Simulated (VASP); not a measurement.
# Gap of SmClO, level by level, part 7 of 11

Aim: the band gap of SmClO at many levels of theory on one cell, with the cost of each. The start is a cell from a database of measured crystal structures.

VASP 6.6.1, plane waves and PAW; the level of theory is named at each step.

So far. Step 6 (Magnetic order: antiferromagnetic, q = (1/2, 1/2, 0)): The energy lies -0.1 meV an atom from the first pattern. The run ends antiferromagnetic with a largest moment of 4.92 μB, and the mesh shows a gap of 2.28 eV. Step 7 (The orders side by side): The session goes on in this state: ferromagnetic. It is not the lowest: another run lies 0.13 meV an atom lower. Differences this small don't decide the order on unrelaxed cells. The search used PBEsol + U; the runs below name their own level.

The database entry behind the starting cell differs from later determinations by our own check (rounded inner coordinates), so it need not match the best structure at ambient conditions.

### Step 8. Bands with LDA, k 4×4×2

This step: LDA, spin-polarised from a ferromagnetic start; plane waves and PAW (Sm, Cl, O) (VASP 6.6.1).

System of this step: SmClO. It takes space group P4/nmm (No. 129, tetragonal). Conventional cell: a = 3.982 Å, b = 3.982 Å, c = 6.721 Å, α = 90.00°, β = 90.00°, γ = 90.00°. Nearest to Sm lie 4 O at 2.30 Å and 6 Cl at 3.09 to 3.63 Å and 4 Sm at 3.63 Å. Cl has 6 Sm at 3.09 to 3.63 Å nearest. Nearest to O lie 4 Sm at 2.30 Å. Farther neighbours and most contacts between anions are not listed.

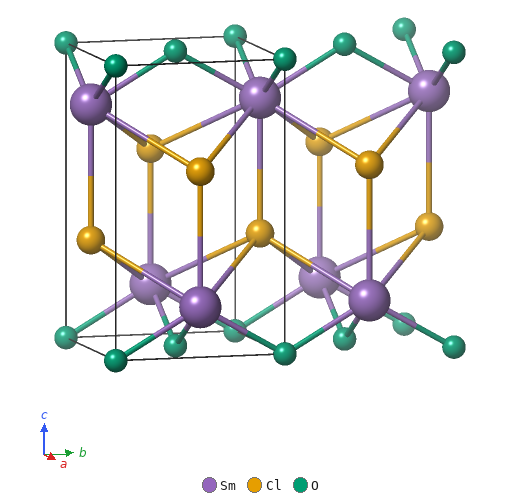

The cell of this step (samarium purple, chlorine orange, oxygen teal). 1×2×1 cells are drawn. Some periodic images of atoms are drawn too.

Levels along the symmetry lines show where the bands peak and cross; KPOINTS_OPT computes them in the converged potential. LDA, the lowest rung, knows the local density alone.

INCAR

```
SYSTEM = SmClO
PREC = Accurate
ENCUT = 520
EDIFF = 1E-06
NELM = 150
ISMEAR = 0
SIGMA = 0.02
LREAL = .FALSE.
ALGO = Normal
GGA = CA
NBANDS = 54
ISPIN = 2
MAGMOM = 4.92 4.92 -0.02 -0.02 -0.05 -0.05
LASPH = .TRUE.
LMAXMIX = 6
AMIX = 0.2
BMIX = 1E-04
AMIX_MAG = 0.8
BMIX_MAG = 1E-04
LORBIT = 11
LWAVE = .FALSE.
LCHARG = .FALSE.
KPAR = 4
NCORE = 2
```

POSCAR

```
SmClO
1.0
    3.9820000000      0.0000000000      0.0000000000
    0.0000000000      3.9820000000      0.0000000000
    0.0000000000      0.0000000000      6.7210000000
Sm Cl O
2 2 2
Direct
    0.0000000000      0.5000000000      0.1700000000
    0.5000000000      0.0000000000      0.8300000000
    0.0000000000      0.5000000000      0.6300000000
    0.5000000000      0.0000000000      0.3700000000
    0.0000000000      0.0000000000      0.0000000000
    0.5000000000      0.5000000000      0.0000000000
```

KPOINTS

```
Automatic mesh
0
Gamma
4 4 2
0 0 0
```

KPOINTS_OPT

```
Line mode
16
Line-mode
Reciprocal
  0.00000000   0.00000000   0.00000000 GAMMA
  0.00000000   0.50000000   0.00000000 X

  0.00000000   0.50000000   0.00000000 X
  0.50000000   0.50000000   0.00000000 M

  0.50000000   0.50000000   0.00000000 M
  0.00000000   0.00000000   0.00000000 GAMMA

  0.00000000   0.00000000   0.00000000 GAMMA
  0.00000000   0.00000000   0.50000000 Z

  0.00000000   0.00000000   0.50000000 Z
  0.00000000   0.50000000   0.50000000 R

  0.00000000   0.50000000   0.50000000 R
  0.50000000   0.50000000   0.50000000 A

  0.50000000   0.50000000   0.50000000 A
  0.00000000   0.00000000   0.50000000 Z

  0.00000000   0.50000000   0.00000000 X
  0.00000000   0.50000000   0.50000000 R

  0.50000000   0.50000000   0.00000000 M
  0.50000000   0.50000000   0.50000000 A
```

PAW data sets: Sm, Cl and O (PBE family, release 64).

Launch:

```bash
$ mpirun -np 8 vasp_std
```

What it wrote:

```text
[banner, memory and clock lines left out]
running    8 mpi-ranks, on    1 nodes
 distrk:  each k-point on    2 cores,    4 groups
 distr:  one band on    2 cores,    1 groups

 POSCAR found type information on POSCAR SmClO
 POSCAR found :  3 types and       6 ions
 [... a notice as in an earlier step ...]

 LDA part: xc-table for (Slater(with rela. corr.)+CA(PZ))
 , standard interpolation
 POSCAR, INCAR and KPOINTS ok, starting setup
 FFT: planning ... GRIDC
 FFT: planning ... GRID_SOFT
 FFT: planning ... GRID
 WAVECAR not read
 entering main loop
       N       E                     dE             d eps       ncg     rms          rms(c)
DAV:   1     0.505113677556E+03    0.50511E+03   -0.20113E+04  4194   0.439E+03
DAV:   2     0.626320831722E+02   -0.44248E+03   -0.36874E+03  4322   0.564E+02
DAV:   3    -0.425285978666E+02   -0.10516E+03   -0.98762E+02  3984   0.190E+02
DAV:   4    -0.538564319318E+02   -0.11328E+02   -0.11070E+02  4672   0.542E+01
DAV:   5    -0.556806172925E+02   -0.18242E+01   -0.17154E+01  5104   0.220E+01    0.545E+01
DAV:   6    -0.519642720787E+02    0.37163E+01   -0.11367E+01  4592   0.515E+01    0.566E+01
DAV:   7    -0.523801429791E+02   -0.41587E+00   -0.40485E+00  4400   0.994E+00    0.500E+01
DAV:   8    -0.524385728357E+02   -0.58430E-01   -0.53186E-01  4944   0.987E+00    0.328E+01
DAV:  10    -0.523658865881E+02    0.39111E+00   -0.10437E+00  4064   0.310E+01    0.187E+01
DAV:  11    -0.523402480914E+02    0.25638E-01   -0.92283E-02  4488   0.524E+00    0.149E+01
DAV:  12    -0.523605689648E+02   -0.20321E-01   -0.64492E-02  4208   0.771E+00    0.963E+00
DAV:  13    -0.523298598205E+02    0.30709E-01   -0.35412E-02  4504   0.474E+00    0.445E+00
DAV:  14    -0.523274431014E+02    0.24167E-02   -0.17915E-02  4616   0.963E-01    0.256E+00
DAV:  15    -0.523249462658E+02    0.24968E-02   -0.29035E-03  5120   0.503E-01    0.204E+00
DAV:  16    -0.523239200073E+02    0.10263E-02   -0.15116E-03  4856   0.715E-01    0.148E+00
DAV:  17    -0.523260029225E+02   -0.20829E-02   -0.12960E-03  4888   0.468E-01    0.144E+00
DAV:  18    -0.523266972055E+02   -0.69428E-03   -0.40230E-04  4712   0.476E-01    0.145E+00
DAV:  19    -0.523269206789E+02   -0.22347E-03   -0.25208E-04  4824   0.256E-01    0.126E+00
DAV:  20    -0.523269646261E+02   -0.43947E-04   -0.23596E-04  4776   0.191E-01    0.107E+00
DAV:  21    -0.523268672438E+02    0.97382E-04   -0.28057E-04  4460   0.264E-01    0.799E-01
DAV:  22    -0.523268420068E+02    0.25237E-04   -0.13453E-04  4708   0.250E-01    0.195E-01
DAV:  23    -0.523268676602E+02   -0.25653E-04   -0.12141E-04  4630   0.144E-01    0.175E-01
DAV:  24    -0.523268664525E+02    0.12076E-05   -0.50001E-06  3502   0.226E-02    0.130E-01
DAV:  25    -0.523268619882E+02    0.44643E-05   -0.46449E-06  2598   0.448E-02    0.859E-02
DAV:  26    -0.523268615970E+02    0.39119E-06   -0.28131E-06  2536   0.354E-02
   1 F= -.52326862E+02 E0= -.52324351E+02  d E =-.502160E-02  mag=    10.0000
 Start KPOINTS_OPT (optional k-point list driver)
k-point batch [1-12\144]
       N       E                     dE             ncg
DAV:   1     0.188397246076E+04   -0.41356E+04     4218
DAV:   2    -0.305758913392E+04   -0.49416E+04     4158
DAV:   3    -0.428740555363E+04   -0.12298E+04     3838
DAV:   4    -0.444447900395E+04   -0.15707E+03     4546
DAV:   5    -0.446740557869E+04   -0.22927E+02     5056
DAV:   6    -0.447046364673E+04   -0.30581E+01     5008
DAV:   7    -0.447066338003E+04   -0.19973E+00     4864
DAV:   8    -0.447068512789E+04   -0.21748E-01     4912
DAV:   9    -0.447068642972E+04   -0.13018E-02     4896
DAV:  10    -0.447068660118E+04   -0.17147E-03     4808
DAV:  11    -0.447068661344E+04   -0.12255E-04     3072
DAV:  12    -0.447068661534E+04   -0.18986E-05     2408
DAV:  13    -0.447068661562E+04   -0.28046E-06     1752
[...]
k-point batch [133-144\144]
       N       E                     dE             ncg
DAV:   1     0.179050713347E+04   -0.23119E+05     4218
DAV:   2    -0.314262803793E+04   -0.49331E+04     4342
DAV:   3    -0.430319349037E+04   -0.11606E+04     3900
DAV:   4    -0.445239134513E+04   -0.14920E+03     4544
DAV:   5    -0.447763031196E+04   -0.25239E+02     5096
DAV:   6    -0.448068414516E+04   -0.30538E+01     5032
DAV:   7    -0.448089545714E+04   -0.21131E+00     4984
DAV:   8    -0.448091481710E+04   -0.19360E-01     4944
DAV:   9    -0.448091615203E+04   -0.13349E-02     4960
DAV:  10    -0.448091631585E+04   -0.16383E-03     4896
DAV:  11    -0.448091632789E+04   -0.12035E-04     3392
DAV:  12    -0.448091632986E+04   -0.19720E-05     2760
DAV:  13    -0.448091633011E+04   -0.25204E-06     2072
```

It took 2.1 min on 8 MPI ranks of Intel Xeon 6975P-C (Granite Rapids), shared host; peak memory 2.5 GiB; 15 min of CPU time.

OUTCAR, selected parts (step 8):

```text
   k-points           NKPTS =     12   k-points in BZ     NKDIM =     12   number of bands    NBANDS=     54

   NELECT =      58.0000    total number of electrons

 E-fermi :   2.9382

 spin component 1
 k-point     1 :       0.0000    0.0000    0.0000
  band No.  band energies     occupation
    ...
     32       2.7328      1.00000
     33       2.7328      1.00000
     34       2.7580      1.00000
     35       2.8866      0.99987
     36       2.9173      0.93026
     37       3.1397      0.00000
     38       3.1397      0.00000
     39       7.0302      0.00000
     40       7.1675      0.00000
     41       7.2697      0.00000
    ...

 k-point     2 :       0.2500    0.0000    0.0000
  band No.  band energies     occupation
    ...
     31       2.7377      1.00000
     32       2.8065      1.00000
     33       2.8273      1.00000
     34       2.8734      1.00000
     35       2.9370      0.53250
     36       2.9501      0.19959
     37       3.0259      0.00000
     38       3.1723      0.00000
     39       7.5266      0.00000
     40       7.8280      0.00000
    ...

  Total       -4.1109372     -4.1109372     -3.1977074      0.0000000     -0.0000000      0.0000000
  in kB      -61.8037777    -61.8037777    -48.0742919      0.0000000     -0.0000000      0.0000000
  external PRESSURE =     -57.2272824 kB  Pullay stress =       0.0000000 kB

 POSITION                                       TOTAL-FORCE (eV/Angst)
 -----------------------------------------------------------------------------------
      0.00000      1.99100      1.14257        -0.000000      0.000000     -0.031301
      1.99100      0.00000      5.57843         0.000000      0.000000      0.031301
      0.00000      1.99100      4.23423         0.000000      0.000000      0.064714
      1.99100      0.00000      2.48677         0.000000      0.000000     -0.064714
      0.00000      0.00000      0.00000         0.000000      0.000000      0.000000
      1.99100      1.99100      0.00000         0.000000     -0.000000      0.000000
 -----------------------------------------------------------------------------------
    total drift:                                0.000000      0.000000      0.000000

  FREE ENERGIE OF THE ION-ELECTRON SYSTEM (eV)
  ---------------------------------------------------
  free  energy   TOTEN  =       -52.3268615970 eV

  energy  without entropy=      -52.3218399929  energy(sigma->0) =      -52.32435079

 magnetization (x)
# of ion       s       p       d       f       tot
--------------------------------------------------
    1       -0.011  -0.068   0.046   5.090   5.057
    2       -0.011  -0.068   0.046   5.090   5.057
    3       -0.000  -0.038   0.000   0.000  -0.038
    4       -0.000  -0.038   0.000   0.000  -0.038
    5       -0.005  -0.165   0.000   0.000  -0.170
    6       -0.005  -0.165   0.000   0.000  -0.170
--------------------------------------------------
tot         -0.032  -0.543   0.091  10.179   9.696

[... 7 parts as in an earlier step ...]

[... 14 further parts left out ...]
```

The magnetic order comes from the search above, where another run lay slightly lower; longer or canted patterns were not tried. Experiment finds antiferromagnetic order in this phase (below 7.1 K, arxiv:2401.06741), so this ferromagnetic run describes another state. The k-mesh is coarse for a metal. Without U or exact exchange the f electrons of Sm come out too delocalised, which can shrink the cell and pin f bands at the Fermi level. Spin-orbit coupling is off here; with elements this heavy it splits and shifts levels by tenths of an eV or more. The PAW data sets were made with PBE, a small mismatch for LDA. At this level the cell is under a tension of 5.7 GPa, so at these settings it is away from equilibrium. Oxides and halides of Sm are often magnetic insulators, and a metal at this level, without U or exact exchange, may be an artefact.

This step gave:

```
electronic steps        : 26
electrons               : 58
bands                   : 54
irreducible k points    : 12
symmetry operations     : 16
free energy (TOTEN)     : -52.3269 eV
energy at zero smearing : -52.3244 eV
Fermi energy            : 2.938 eV
pressure                : -5.723 GPa
metallic                : yes
```

Spin up. Electronic bands along the path, in eV, zero at the Fermi level; # counts the bands kept:

```csv
point,#19,#20,#21,#22,#23,#24,#25,#26
Γ,-0.21,-0.20,-0.20,-0.18,-0.05,-0.02,0.20,0.20
X,-0.16,-0.16,-0.03,-0.03,0.00,0.00,0.22,0.22
M,-0.16,-0.16,0.03,0.03,0.17,0.17,0.27,0.27
Γ,-0.21,-0.20,-0.20,-0.18,-0.05,-0.02,0.20,0.20
Z,-0.19,-0.18,-0.17,-0.17,-0.09,0.02,0.21,0.21
R,-0.18,-0.18,0.02,0.02,0.03,0.03,0.21,0.21
A,-0.16,-0.16,0.00,0.00,0.16,0.16,0.27,0.27
Z,-0.19,-0.18,-0.17,-0.17,-0.09,0.02,0.21,0.21
jump to X,-0.16,-0.16,-0.03,-0.03,0.00,0.00,0.22,0.22
R,-0.18,-0.18,0.02,0.02,0.03,0.03,0.21,0.21
jump to M,-0.16,-0.16,0.03,0.03,0.17,0.17,0.27,0.27
A,-0.16,-0.16,0.00,0.00,0.16,0.16,0.27,0.27
```

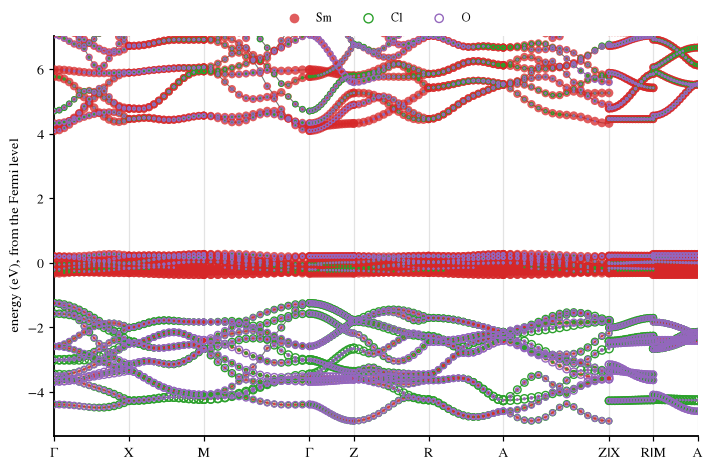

Electronic bands along the path; dots are coloured as in the legend, and their area grows with the weight.

Spin down. Electronic bands along the path, in eV, zero at the Fermi level; v1 is the highest filled band, c1 the lowest empty one:

```csv
point,v4,v3,v2,v1,c1,c2,c3,c4
Γ,-2.53,-1.58,-1.26,-1.26,2.62,2.85,3.08,3.13
X,-2.39,-2.39,-1.92,-1.92,3.00,3.00,3.14,3.14
M,-2.37,-2.37,-1.76,-1.76,3.05,3.05,3.12,3.12
Γ,-2.53,-1.58,-1.26,-1.26,2.62,2.85,3.08,3.13
Z,-1.76,-1.76,-1.73,-1.73,2.74,2.81,3.09,3.10
R,-2.20,-2.20,-1.64,-1.64,3.02,3.02,3.09,3.09
A,-2.11,-2.11,-2.08,-2.08,3.05,3.05,3.08,3.08
Z,-1.76,-1.76,-1.73,-1.73,2.74,2.81,3.09,3.10
jump to X,-2.39,-2.39,-1.92,-1.92,3.00,3.00,3.14,3.14
R,-2.20,-2.20,-1.64,-1.64,3.02,3.02,3.09,3.09
jump to M,-2.37,-2.37,-1.76,-1.76,3.05,3.05,3.12,3.12
A,-2.11,-2.11,-2.08,-2.08,3.05,3.05,3.08,3.08
```

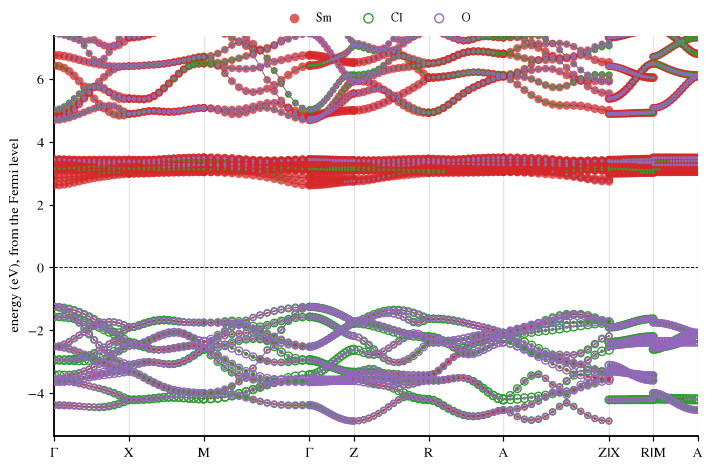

Electronic bands along the path; dots are coloured as in the legend, and their area grows with the weight.

Spin moment in the PAW sphere by atom:

```csv
atom,spin moment in the PAW sphere (μB)
Sm1,5.06
Sm2,5.06
Cl3,-0.04
Cl4,-0.04
O5,-0.17
O6,-0.17
```

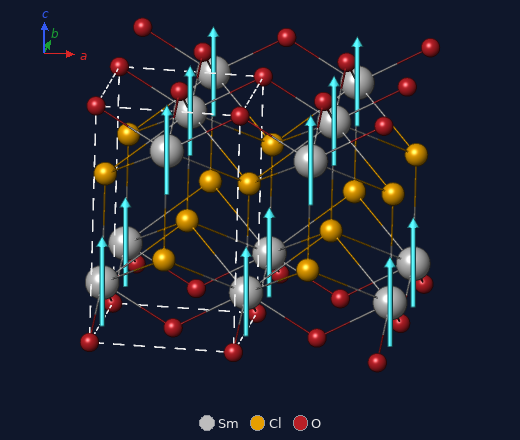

Spin moment in the PAW sphere as arrows, the longest 5.06 μB. Up and down stand for the sign. Arrows give size and sign along the axis of quantisation, drawn up and down the page. 2×2×1 cells are drawn. Some periodic images of atoms are drawn too.

Force by atom:

```csv
atom,x (eV/Å),y (eV/Å),z (eV/Å),size
Sm1,0.0000,0.0000,-0.0313,0.0313
Sm2,0.0000,0.0000,0.0313,0.0313
Cl3,0.0000,0.0000,0.0647,0.0647
Cl4,0.0000,0.0000,-0.0647,0.0647
O5,0.0000,0.0000,0.0000,0.0000
O6,0.0000,0.0000,0.0000,0.0000
```

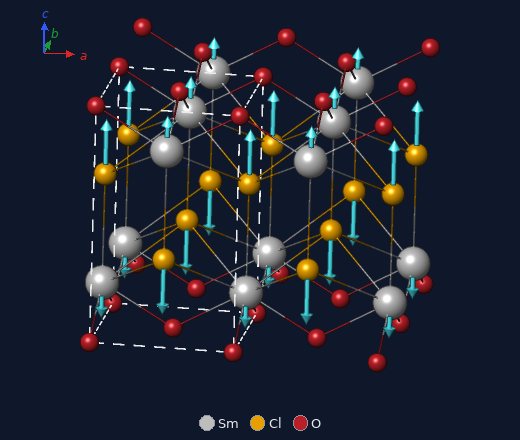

Force as arrows, the longest 0.0647 eV/Å. 2×2×1 cells are drawn. Some periodic images of atoms are drawn too.

There is no gap at this level.

(Part 7 of 11 ends here.)

[Lines on the potential files, build, host, timing and source positions are cut from VASP's logs without a mark.]

[Logs are printed without paths, hosts, clocks, repeated set-up lines and the standing remarks that a program may print on its own settings, such as how far it seeks lower states.]

[Hosts, paths, dates, database ids (printed as entryN), source tags and the programs' standing remarks are cut or masked in the printed files.]

[A measured line is paired with the nearest computed mode of its activity, which favours agreement.]

[In band tables of VASP the shares of atoms and orbitals are scaled to a sum of 1 inside the atoms' spheres.]
